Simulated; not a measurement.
# Electron bands of Si

Si (space group I4/mmm, No. 139), a = 6.605 Å and c = 3.815 Å. The bands below were calculated with the r²SCAN functional (a plane-wave cutoff of 500 eV and 10 × 10 × 10 k-points). Dots are the computed points. Zero is the top of the valence band.

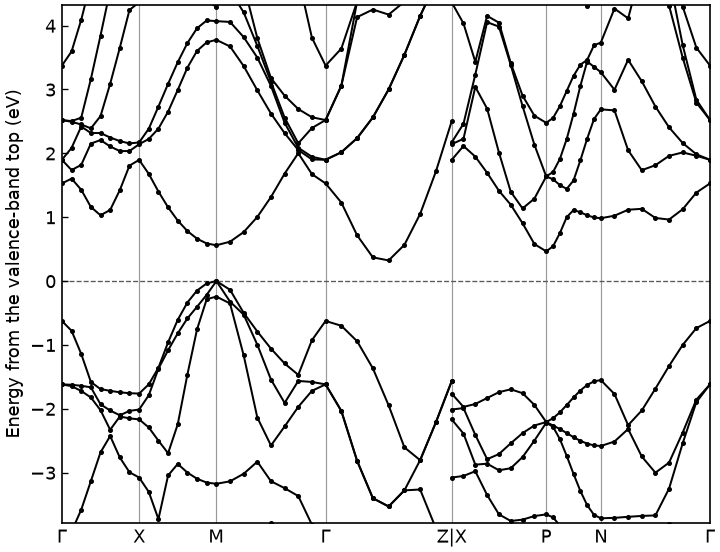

On the lines shown, the highest filled state is at M, the lowest empty one between Z and Γ (about 50 % of the way from Z). That makes an indirect gap of 0.32 eV. Vertical transitions start at 0.56 eV, at M. Si normally takes another structure (Fd3̄m).

The underlying crystal structure is not the ambient form of Si, or its cell was measured under non-ambient conditions.

Measured cost of the runs behind these results (r2SCAN, Si, 4 atoms, k-mesh 10×10×10, cutoff 500 eV), all on 2 threads of Arm Neoverse V1, shared host:

| run | dense mesh | wall time |
| --- | --- | --- |
| SCF | – | 10 s |
| SCF, dense-mesh levels and bands, from a saved state | 16×16×16 | 27 s |
